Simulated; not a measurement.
# Si_C in SiC (F-43m), charge −2

Aim: the structure, spin and electronic states of Si_C in SiC (F-43m) with charge −2. The model is a cell of 54 host atoms with 1 C taken out and 1 Si put in.

Main program and level: unnamed code; plane-wave PAW DFT, r2SCAN; relaxation and single points of a defect supercell at fixed charge in a uniform background.

### 1. Starting point

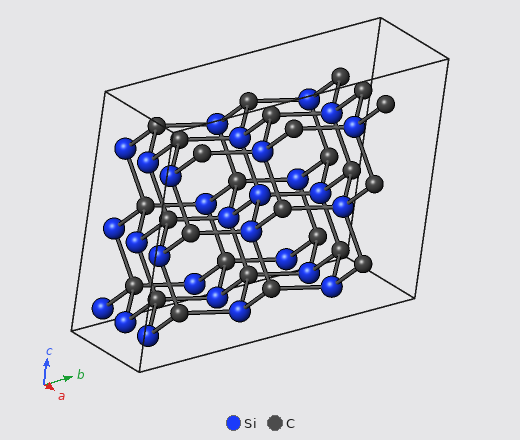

Start, viewed slightly off an axis; silicon blue, carbon dark grey.

The cell holds 54 atoms: 28 Si and 26 C. Cell: a = 9.242 Å, b = 9.242 Å, c = 9.242 Å, α = 60.0°, β = 60.0°, γ = 60.0°. It derives from SiC (space group F-43m). Nearest the centre at fractional (0.417, 0.417, 0.417): Si28 at 0.00 Å, Si29 at 1.89 Å, Si45 at 1.89 Å, Si33 at 1.89 Å, Si27 at 1.89 Å, C46 at 3.08 Å, C34 at 3.08 Å, C30 at 3.08 Å. The cell carries charge −2.

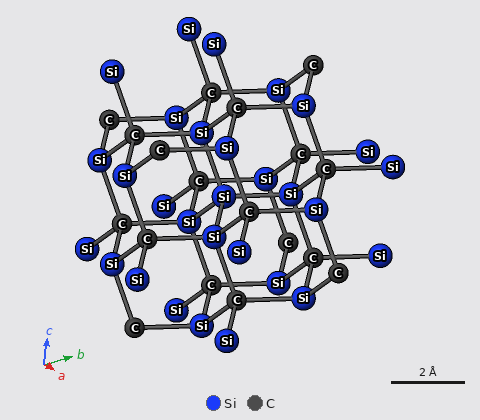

The atoms within 5 Å of the centre.

Known beforehand: the electronic dielectric constant, 7.01, and the static one, 10.34, computed on the host (DFPT, PBEsol, on the LDA cell), and a cell off the functional's own equilibrium shifts the ionic part.

The cell's shortest repeat is 9.2 Å.

The run is spin-polarised, with the moment locked to 2 μB.

### 2. Geometry, r2SCAN

Random displacements of about 0.05 Å break the site symmetry at the start, so that the relaxation can reach a distorted minimum if there is one. Forces are taken on a 2×2×2 shifted mesh. The cell holds 2 electrons more than the neutral one, with a uniform background that keeps it neutral on the whole. The moment is locked at 2 μB to get this spin state; other moments, where tried, are runs of their own.

qm2_M2.relax/input.yaml

```yaml
crystal:
  lattice:
    - [0.0, 6.53484224, 6.53484224]
    - [6.53484224, 0.0, 6.53484224]
    - [6.53484224, 6.53484224, 0.0]
  atoms:
    - { symbol: Si, position: [0.0, 0.0, 0.0] }
    - { symbol: C, position: [0.08333333, 0.08333333, 0.08333333] }
    - { symbol: Si, position: [0.0, 0.0, 0.33333333] }
    - { symbol: C, position: [0.08333333, 0.08333333, 0.41666667] }
    - { symbol: Si, position: [0.0, 0.0, 0.66666667] }
    - { symbol: C, position: [0.08333333, 0.08333333, 0.75] }
    - { symbol: Si, position: [0.0, 0.33333333, 0.0] }
    - { symbol: C, position: [0.08333333, 0.41666667, 0.08333333] }
    - { symbol: Si, position: [0.0, 0.33333333, 0.33333333] }
    - { symbol: C, position: [0.08333333, 0.41666667, 0.41666667] }
    - { symbol: Si, position: [0.0, 0.33333333, 0.66666667] }
    - { symbol: C, position: [0.08333333, 0.41666667, 0.75] }
    - { symbol: Si, position: [0.0, 0.66666667, 0.0] }
    - { symbol: C, position: [0.08333333, 0.75, 0.08333333] }
    - { symbol: Si, position: [0.0, 0.66666667, 0.33333333] }
    - { symbol: C, position: [0.08333333, 0.75, 0.41666667] }
    - { symbol: Si, position: [0.0, 0.66666667, 0.66666667] }
    - { symbol: C, position: [0.08333333, 0.75, 0.75] }
    - { symbol: Si, position: [0.33333333, 0.0, 0.0] }
    - { symbol: C, position: [0.41666667, 0.08333333, 0.08333333] }
    - { symbol: Si, position: [0.33333333, 0.0, 0.33333333] }
    - { symbol: C, position: [0.41666667, 0.08333333, 0.41666667] }
    - { symbol: Si, position: [0.33333333, 0.0, 0.66666667] }
    - { symbol: C, position: [0.41666667, 0.08333333, 0.75] }
    - { symbol: Si, position: [0.33333333, 0.33333333, 0.0] }
    - { symbol: C, position: [0.41666667, 0.41666667, 0.08333333] }
    - { symbol: Si, position: [0.33333333, 0.33333333, 0.33333333] }
    - { symbol: Si, position: [0.41666667, 0.41666667, 0.41666667] }
    - { symbol: Si, position: [0.33333333, 0.33333333, 0.66666667] }
    - { symbol: C, position: [0.41666667, 0.41666667, 0.75] }
    - { symbol: Si, position: [0.33333333, 0.66666667, 0.0] }
    - { symbol: C, position: [0.41666667, 0.75, 0.08333333] }
    - { symbol: Si, position: [0.33333333, 0.66666667, 0.33333333] }
    - { symbol: C, position: [0.41666667, 0.75, 0.41666667] }
    - { symbol: Si, position: [0.33333333, 0.66666667, 0.66666667] }
    - { symbol: C, position: [0.41666667, 0.75, 0.75] }
    - { symbol: Si, position: [0.66666667, 0.0, 0.0] }
    - { symbol: C, position: [0.75, 0.08333333, 0.08333333] }
    - { symbol: Si, position: [0.66666667, 0.0, 0.33333333] }
    - { symbol: C, position: [0.75, 0.08333333, 0.41666667] }
    - { symbol: Si, position: [0.66666667, 0.0, 0.66666667] }
    - { symbol: C, position: [0.75, 0.08333333, 0.75] }
    - { symbol: Si, position: [0.66666667, 0.33333333, 0.0] }
    - { symbol: C, position: [0.75, 0.41666667, 0.08333333] }
    - { symbol: Si, position: [0.66666667, 0.33333333, 0.33333333] }
    - { symbol: C, position: [0.75, 0.41666667, 0.41666667] }
    - { symbol: Si, position: [0.66666667, 0.33333333, 0.66666667] }
    - { symbol: C, position: [0.75, 0.41666667, 0.75] }
    - { symbol: Si, position: [0.66666667, 0.66666667, 0.0] }
    - { symbol: C, position: [0.75, 0.75, 0.08333333] }
    - { symbol: Si, position: [0.66666667, 0.66666667, 0.33333333] }
    - { symbol: C, position: [0.75, 0.75, 0.41666667] }
    - { symbol: Si, position: [0.66666667, 0.66666667, 0.66666667] }
    - { symbol: C, position: [0.75, 0.75, 0.75] }
  host:
    repeats: [3, 3, 3]
    atoms:
      - { symbol: Si, position: [0.0, 0.0, 0.0] }
      - { symbol: C, position: [0.25, 0.25, 0.25] }
total_charge: -2
basis:
  ecutwfc: 500
  xc_grid: 2
hamiltonian:
  xc: r2scan
kpoints:
  mp_grid: { grid: [2, 2, 2], shift: [0.5, 0.5, 0.5] }
magnetization:
  spin_polarized: true
  initial_magnetization: 2
  spin_locking: { lock_magnetization: hard }
scf:
  occupations: { method: fixed }
  max_iter: 100
output:
  forces: true
  charged_corrections:
    epsilon: 7.01
    static_epsilon: 10.34
    defect_position: [0.416667, 0.416667, 0.416667]
relax:
  f_tol: 0.02
  max_steps: 80
  random_displacement: { amplitude: 0.05, seed: 5668 }
checkpoint:
  write: "../qm2_M2.relax.run"
  compress: false
  write_wavefunctions: true
  write_every: 100000
```

Run with:

```sh
$ dft run input.yaml --threads 4 --pin off --max-ram 7536MiB --backend cpu --events-out ev --progress --plain --runs-dir out
```

Numbers of over 12 decimals in the logs are rounded to 6 here.

Log:

```text
[... repeated set-up lines and file paths are left out, and long positions are rounded to six places ...]
Warning: This run holds its total moment fixed (magnetization.spin_locking.lock_magnetization: hard) and mixes its density by anderson or broyden (scf.mixing.algorithm, typed or taken by auto). [...]
Engine: dft, aarch64-unknown-linux-gnu
Pseudopotentials: kind: paw
Pseudopotential: Si, paw, valence charge 4, recommended cutoff 500 eV (meta_gga), Si.paw
Pseudopotential: C, paw, valence charge 4, recommended cutoff 500 eV (meta_gga), C.paw
Functional definition: r2SCAN
  parameter k0 = 0.174
  parameter k1 = 0.065
  parameter a1 = 4.9479
  exchange = r2scan_x(k0 = k0, k1 = k1, a1 = a1)
  correlation = r2scan_c
Crystal: 54 atoms, lattice volume = 558.130 Å³
Basis set: ecut = 500 eV, 14163 PW (Γ), exchange–correlation on 144×144×144 points (8 copies of the dense FFT grid, shifted against one another)
Bands: 164, of which v1, the nominal top of the filled ones, is band 109 counted from 1 (108 counted from 0)
Symmetry: 1 space group operations
k-points: 4 of 8 (time reversal used)
Non-local potential: Si, projectors of the file, l = 0: 2, l = 1: 2, l = 2: 2
Non-local potential: C, projectors of the file, l = 0: 2, l = 1: 2, l = 2: 1
PAW form: soft (Blöchl's): semilocal exchange-correlation on the pseudo side does not see the compensation charge
PAW frozen core: Si, regenerated for the run's functional (the file was generated under x = pbe(κ = 0.804, μ = 0.219515), c = pbe(β = 0.066725))
PAW frozen core: C, regenerated for the run's functional (the file was generated under x = pbe(κ = 0.804, μ = 0.219515), c = pbe(β = 0.066725))
PAW one-centre angular grid: Si, 302 points (default); XC on 160 Gauss nodes
PAW one-centre angular grid: C, 302 points (default); XC on 239 of its mesh's 2573 points in the sphere
Initial density: superposition of atomic densities (chi_scale 0.1, normalization cell)
Starting moments: Σ|m| = 2 μB on 54 of 54 sites
Initial wavefunctions: pseudopotential atomic-orbital guess
Functional: x = r2scan, c = r2scan; τ floored in thin density (d = 2e-4 eV/Å³)
SCF iter   1: F=—  HF=-24449.414716 eV  |F-HF|=—  |Δ(HF+E_count)|=         —  Δρ=7.05e-2 (↑6.88e-2 ↓7.05e-2)  dr2=1.32e2  dr2_τ=3.78e0  dr2_m=3.55e-2  M=2.000 μB ∫|m|=2.000 μB  β_m=1.20  ethr=3.10e-3  ⟨swp⟩=5.0  Hψ=4582  notcnv=0  defer=408
preconditioner: auto → Resta (q_TF=auto, 2.333 Å⁻¹)  ε∞=3.9  [insulator: Δε(μ)=0.066 eV  Ē_g=13.538 eV  n_scr=112 (ndim 8)  ℏωp=23.2 eV  f_vac=0.000  ε∞_Penn≈3.9]
spin=Collinear: Resta preconditioning applied to the charge; magnetization (m = ρ↑ − ρ↓) channel mixes plain (no charge-response kernel on spin).
SCF iter   2: F=—  HF=-24426.197801 eV  |F-HF|=—  |Δ(HF+E_count)|=    2.32e1  Δρ=4.12e-2 (↑4.09e-2 ↓4.12e-2)  dr2=4.48e1  dr2_τ=2.91e-1  dr2_m=1.59e-3  M=2.000 μB ∫|m|=2.036 μB  β_m=1.20  ethr=3.10e-3  ⟨swp⟩=3.0  Hψ=2311  notcnv=0  defer=420  κ⁻¹=1.0e0(r=1)
SCF iter   3: F=—  HF=-24417.882196 eV  |F-HF|=—  |Δ(HF+E_count)|=    8.32e0  Δρ=1.56e-2 (↑1.56e-2 ↓1.56e-2)  dr2=3.99e0  dr2_τ=1.56e-2  dr2_m=1.33e-3  M=2.000 μB ∫|m|=2.089 μB  β_m=1.20  ethr=3.10e-3  ⟨swp⟩=3.0  Hψ=2074  notcnv=0  defer=417  κ⁻¹=7.9e-2(r=2)
SCF iter   4: F=—  HF=-24418.215693 eV  |F-HF|=—  |Δ(HF+E_count)|=   3.33e-1  Δρ=1.01e-2 (↑1.01e-2 ↓1.01e-2)  dr2=1.31e0  dr2_τ=7.18e-3  dr2_m=2.13e-4  M=2.000 μB ∫|m|=2.062 μB  β_m=1.20  ethr=1.83e-3  ⟨swp⟩=3.0  Hψ=1958  notcnv=0  defer=421  κ⁻¹=3.6e-3(r=3)
SCF iter   5: F=—  HF=-24418.421611 eV  |F-HF|=—  |Δ(HF+E_count)|=   2.06e-1  Δρ=1.23e-3 (↑1.23e-3 ↓1.16e-3)  dr2=2.87e-2  dr2_τ=3.83e-4  dr2_m=5.59e-4  M=2.000 μB ∫|m|=2.032 μB  β_m=1.20  ethr=5.99e-4  ⟨swp⟩=2.5  Hψ=1710  notcnv=0  defer=416  κ⁻¹=1.3e-4(r=4)
SCF iter   6: F=—  HF=-24418.428971 eV  |F-HF|=—  |Δ(HF+E_count)|=   7.36e-3  Δρ=6.60e-4 (↑6.56e-4 ↓6.60e-4)  dr2=8.07e-3  dr2_τ=7.06e-5  dr2_m=2.66e-5  M=2.000 μB ∫|m|=2.045 μB  β_m=1.20  ethr=1.32e-5  ⟨swp⟩=3.0  Hψ=1820  notcnv=0  defer=424  κ⁻¹=3.8e-5(r=5)
SCF iter   7: F=—  HF=-24418.428751 eV  |F-HF|=—  |Δ(HF+E_count)|=   2.20e-4  Δρ=4.22e-4 (↑4.16e-4 ↓4.22e-4)  dr2=2.37e-3  dr2_τ=1.79e-5  dr2_m=5.65e-6  M=2.000 μB ∫|m|=2.046 μB  β_m=1.20  ethr=3.70e-6  ⟨swp⟩=2.5  Hψ=2094  notcnv=0  defer=424  κ⁻¹=1.7e-5(r=6)
SCF iter   8: F=—  HF=-24418.429267 eV  |F-HF|=—  |Δ(HF+E_count)|=   5.15e-4  Δρ=1.46e-4 (↑1.43e-4 ↓1.46e-4)  dr2=2.80e-4  dr2_τ=2.17e-6  dr2_m=3.15e-6  M=2.000 μB ∫|m|=2.045 μB  β_m=1.20  ethr=1.09e-6  ⟨swp⟩=2.0  Hψ=1598  notcnv=0  defer=424  κ⁻¹=1.7e-6(r=7)
SCF iter   9: F=—  HF=-24418.429396 eV  |F-HF|=—  |Δ(HF+E_count)|=   1.30e-4  Δρ=5.82e-5 (↑5.58e-5 ↓5.82e-5)  dr2=5.85e-5  dr2_τ=6.68e-7  dr2_m=5.72e-7  M=2.000 μB ∫|m|=2.044 μB  β_m=1.20  ethr=1.29e-7  ⟨swp⟩=2.0  Hψ=1582  notcnv=0  defer=424  κ⁻¹=5.8e-7(r=8)
SCF iter  10: F=—  HF=-24418.429414 eV  |F-HF|=—  |Δ(HF+E_count)|=   1.74e-5  Δρ=2.00e-5 (↑1.98e-5 ↓2.00e-5)  dr2=7.29e-6  dr2_τ=5.15e-8  dr2_m=1.16e-7  M=2.000 μB ∫|m|=2.045 μB  β_m=1.20  ethr=4.59e-9  ⟨swp⟩=2.4  Hψ=4006  notcnv=0  κ⁻¹=2.1e-7(r=8)
SCF iter  11: F=-24418.429411 eV  HF=-24418.429413 eV  |F-HF|=1.33e-6  |Δ(HF+E_count)|=   1.33e-6  Δρ=1.05e-5 (↑1.03e-5 ↓1.05e-5)  dr2=2.27e-6  dr2_τ=8.58e-9  dr2_m=1.58e-8  M=2.000 μB ∫|m|=2.044 μB  ethr=3.34e-9  ⟨swp⟩=3.0  Hψ=2911  notcnv=0
SCF 1 converged in 11 iterations: F = -24418.429411 eV  dr2 = 2.27e-6
  greatest PAW one-centre occupation: 0.794 electrons in one spin orbital (limit 2), on the Si atom at site 27 (counted from 0), in its partial waves of l = 0
relax step   1: F+E_penalty+E_count = -24418.42941122 eV  Δ(F+E_penalty+E_count) = +0.000e0 eV  max|allowed force component| = 7.289e0 eV/Å  Δτ_max = 0.0000 Å  (11 SCF iters, dr2 threshold 1.00e-5 eV, accepted)
[... the SCF cycles and remarks between the steps are left out from here to the last step ...]
relax step   2: F+E_penalty+E_count = -24423.53044601 eV  Δ(F+E_penalty+E_count) = -5.101e0 eV  max|allowed force component| = 1.887e0 eV/Å  Δτ_max = 0.1965 Å  (8 SCF iters, dr2 threshold 1.00e-4 eV, accepted)
relax step   3: F+E_penalty+E_count = -24424.23981995 eV  Δ(F+E_penalty+E_count) = -7.094e-1 eV  max|allowed force component| = 4.503e-1 eV/Å  Δτ_max = 0.0908 Å  (7 SCF iters, dr2 threshold 1.00e-4 eV, accepted)
relax step   4: F+E_penalty+E_count = -24424.20146914 eV  Δ(F+E_penalty+E_count) = +3.835e-2 eV  max|allowed force component| = 4.294e-1 eV/Å  Δτ_max = 0.0927 Å  (9 SCF iters, dr2 threshold 1.27e-5 eV, rejected (line search))
relax step   5: F+E_penalty+E_count = -24424.26940757 eV  Δ(F+E_penalty+E_count) = -2.959e-2 eV  max|allowed force component| = 1.550e-1 eV/Å  Δτ_max = 0.0371 Å  (13 SCF iters, accepted)
relax step   6: F+E_penalty+E_count = -24424.27237043 eV  Δ(F+E_penalty+E_count) = -2.963e-3 eV  max|allowed force component| = 7.098e-2 eV/Å  Δτ_max = 0.0100 Å  (8 SCF iters, dr2 threshold 1.50e-6 eV, accepted)
relax step   7: F+E_penalty+E_count = -24424.27309893 eV  Δ(F+E_penalty+E_count) = -7.285e-4 eV  max|allowed force component| = 1.177e-2 eV/Å  Δτ_max = 0.0029 Å  (7 SCF iters, dr2 threshold 5.97e-7 eV, accepted)
iter 1 solved again at ethr=2.27e-11 eV; its pass at ethr=3.10e-3 eV (dr2=4.95e-8 eV) is discarded
SCF iter   1: F=—  HF=-24424.273099 eV  |F-HF|=—  |Δ(HF+E_count)|=         —  Δρ=1.60e-6 (↑1.60e-6 ↓1.41e-6)  dr2=4.94e-8  dr2_τ=1.34e-10  dr2_m=4.61e-10  M=2.000 μB ∫|m|=2.030 μB  β_m=1.20  ethr=2.27e-11  ⟨swp⟩=1.0  Hψ=3088  notcnv=0  defer=394
SCF iter   2: F=-24424.273099 eV  HF=-24424.273099 eV  |F-HF|=9.04e-9  |Δ(HF+E_count)|=   9.39e-9  Δρ=1.18e-6 (↑1.18e-6 ↓1.11e-6)  dr2=2.96e-8  dr2_τ=7.64e-11  dr2_m=4.79e-11  M=2.000 μB ∫|m|=2.030 μB  ethr=2.27e-11  ⟨swp⟩=1.9  Hψ=2849  notcnv=0
SCF 8 converged in 2 iterations: F = -24424.273099 eV  dr2 = 2.96e-8
relax step   8: F+E_penalty+E_count = -24424.27309893 eV  Δ(F+E_penalty+E_count) = -8.815e-9 eV  max|allowed force component| = 1.178e-2 eV/Å  Δτ_max = 0.0000 Å  (2 SCF iters, accepted)
NSCF: frozen V_eff on 4 k-points
the band table was solved once a step of the walk had ended and its energy, with any forces and stress, was formed, with the checks that follow a solve (7300 applications of the Hamiltonian). They found nothing against the state; [...]
iter 1 solved again at ethr=1.36e-11 eV; its pass at ethr=3.10e-3 eV (dr2=2.95e-8 eV) is discarded
SCF iter   1: F=—  HF=-24424.273099 eV  |F-HF|=—  |Δ(HF+E_count)|=         —  Δρ=1.18e-6 (↑1.18e-6 ↓1.11e-6)  dr2=2.95e-8  dr2_τ=7.65e-11  dr2_m=4.81e-11  M=2.000 μB ∫|m|=2.030 μB  β_m=1.20  ethr=1.36e-11  ⟨swp⟩=1.0  Hψ=3656  notcnv=0
SCF iter   2: F=-24424.273099 eV  HF=-24424.273099 eV  |F-HF|=7.24e-9  |Δ(HF+E_count)|=   6.41e-9  Δρ=9.21e-7 (↑9.21e-7 ↓8.69e-7)  dr2=1.81e-8  dr2_τ=4.50e-11  dr2_m=1.30e-11  M=2.000 μB ∫|m|=2.030 μB  ethr=1.35e-11  ⟨swp⟩=2.5  Hψ=2223  notcnv=0
SCF 9 converged in 2 iterations: F = -24424.273099 eV  dr2 = 1.81e-8
NSCF: frozen V_eff on 4 k-points
the band table was solved once a step of the walk had ended and its energy, with any forces and stress, was formed, with the checks that follow a solve (4711 applications of the Hamiltonian). They found nothing against the state; [...]
SCF converged after 2 iterations
Stability not checked: this state was not tested for a lower state beside it, because the mixer in use, unlike msr1, does not test its closes by its own steps (another_mixer; see scf.mixing.algorithm and scf.lower_state_search)
Magnetization: 2.0000 μB (110.0000 up, 108.0000 down)
Absolute magnetization: 2.0319 μB (∫|ρ↑−ρ↓|, with the PAW one-centre terms)
Spin contamination: 0.0045 ħ² per cell (⟨S²⟩ above its minimum at these occupations)
Per-site moments (μB) at R_I (Å): [(0.00922969, 0.777701), (0.009675, 0.779381), (0.00874991, 0.760872), [... 51 left out ...]
Free energy (F): -24424.273099 eV
Harris-Foulkes:  -24424.273099 eV  (|F-HF|=7.24e-9)
Internal energy: -24424.273099 eV  (E = F + TS)
E sigma→0 (E₀):  -24424.273099 eV
Fermi energy:    12.179908 (↑ 12.659616, ↓ 10.144996) eV
--- Per-component energies (eV) ---
  E_band       = 739.149648
  E_kinetic    = 3686.675465
  E_local      = -2742.750272  (includes V_loc(G=0)·N_el)
  E_nonlocal   = 1377.843317
  E_hartree    = 872.254722
  E_xc         = -2771.796547
  E_vxc        = -3232.311848  (∫ρ·V_xc dr)
  E_paw        = -17170.726599  (= ΣΔE_a)
  E_vpaw       = -246.561805  (= ΣTr[D̂ρ^β])
  E_aug_tail   = 0.000224  (compensation charges beyond the density's cutoff)
  E_vtau       = 151.745242  (kinetic-family band-sum trace: ∫τ·v_τ [+ j·A + Jᵃ·Aᵃ] dr)
  E_ewald      = -7672.989170
  E_core_change = -2.784241  (= ΣΔE_core)
  E_smearing   = -0.000000  (= −TS)
  E_closure    = 0.000000  (closes the sum)
  E_deformation_potential = -36.644576  (in the stress; not in F)
  Σ components = -24424.273099   (vs F -24424.273099, Δ=0.00e0)
--- Forces (eV/Å), atoms counted from 1 ---
  atom   1  Si     0.00064335    -0.00038589     0.00127673
  atom   2  C      0.00083983    -0.00138288     0.00113130
  [... 23 atoms left out ...]
  atom  26  C     -0.00389802     0.00032428     0.01136122
  atom  27  Si     0.00124221    -0.00376919    -0.00307062
  atom  28  Si     0.00454983    -0.00500828     0.00712114
  atom  29  Si     0.00226669    -0.00402190     0.00384565
  atom  30  C     -0.00156834     0.00024579     0.00347239
  [... 1 atom left out ...]
  atom  32  C      0.00004163    -0.00132896     0.00228323
  atom  33  Si    -0.00638184     0.00985037    -0.01179786
  atom  34  C      0.00409351    -0.00068274     0.00218830
  [... 10 atoms left out ...]
  atom  45  Si     0.00549983    -0.00461434    -0.00035014
  atom  46  C      0.00255009     0.00323549    -0.00209030
  [... 8 atoms left out ...]
  max |Σ_I F_I| component: 3.14e-3 eV/Å
--- Charged-cell corrections in eV (Makov–Payne, q = -2.000 e, ε = 10.340) ---
  F (periodic)     = -24424.273099  (uncorrected; the corrections below are reported, never added to it)
  E_corr1          = +0.977063  (monopole, q²α_M/2εL)
  F Makov-Payne    = -24423.296036  (F + E_corr1; no measured alignment; for a localised charge, not one spread in a band: unchecked)
  no potential alignment in this run, which stands beside a crystal: run the host's input off dft write-host-input, and read the two finished runs by dft place-levels (neither reads a slab, a wire or a sheet, whose cell leaves a vacuum)
--- Band table (eV; the first three rows and the last of 8) ---
  k-point 0 ↑: bands = ["-6.6891", "-5.6014", "-4.9498", "-4.9480", [... 156 left out ...] "18.3108", "18.3443", "18.3460", "18.5931"]
  k-point 1 ↑: bands = ["-6.3268", "-5.9535", "-5.5809", "-5.2788", [... 156 left out ...] "18.1823", "18.2319", "18.2828", "18.3605"]
  [... further k-points left out ...]
--- Relaxed structure (8 steps of the walk, 7 accepted, 0 SCFs on fresh bases) ---
  F+E_penalty+E_count = -24424.27309893 eV   max|allowed force component| = 1.178e-2 eV/Å
  atoms:
    - { symbol: Si, position: [-0.000464, -0.000195, 0.000526] }
    - { symbol: C, position: [0.082886, 0.083504, 0.083940] }
    [... 23 atoms left out ...]
    - { symbol: C, position: [0.417194, 0.418164, 0.076880] }
    - { symbol: Si, position: [0.320557, 0.321211, 0.321600] }
    - { symbol: Si, position: [0.415462, 0.415369, 0.416359] }
    - { symbol: Si, position: [0.322121, 0.323250, 0.699027] }
    - { symbol: C, position: [0.416398, 0.417137, 0.756246] }
    [... 1 atom left out ...]
    - { symbol: C, position: [0.416396, 0.755446, 0.078155] }
    - { symbol: Si, position: [0.322655, 0.697804, 0.323756] }
    - { symbol: C, position: [0.416303, 0.756085, 0.417295] }
    [... 10 atoms left out ...]
    - { symbol: Si, position: [0.698208, 0.323120, 0.323125] }
    - { symbol: C, position: [0.755139, 0.417147, 0.417521] }
    [... 8 atoms left out ...]
```

It took 7.8 min on 4 threads of Arm Neoverse V1, shared host; peak memory 3.3 GiB; 30 min of CPU time.

(Part 1 of 3 ends here.)

[Logs are printed without paths, hosts, clocks, repeated set-up lines and the standing remarks that a program may print on its own settings, such as how far it seeks lower states.]

[Hosts, paths, dates, database ids (printed as entryN), source tags and the programs' standing remarks are cut or masked in the printed files.]

[A defect's name tells the site on which it was built; relaxed atoms can leave that site.]

[For some hosts the program warned that the k-mesh of the response run may be too coarse for force constants and the static dielectric constant; such warnings are not shown here.]
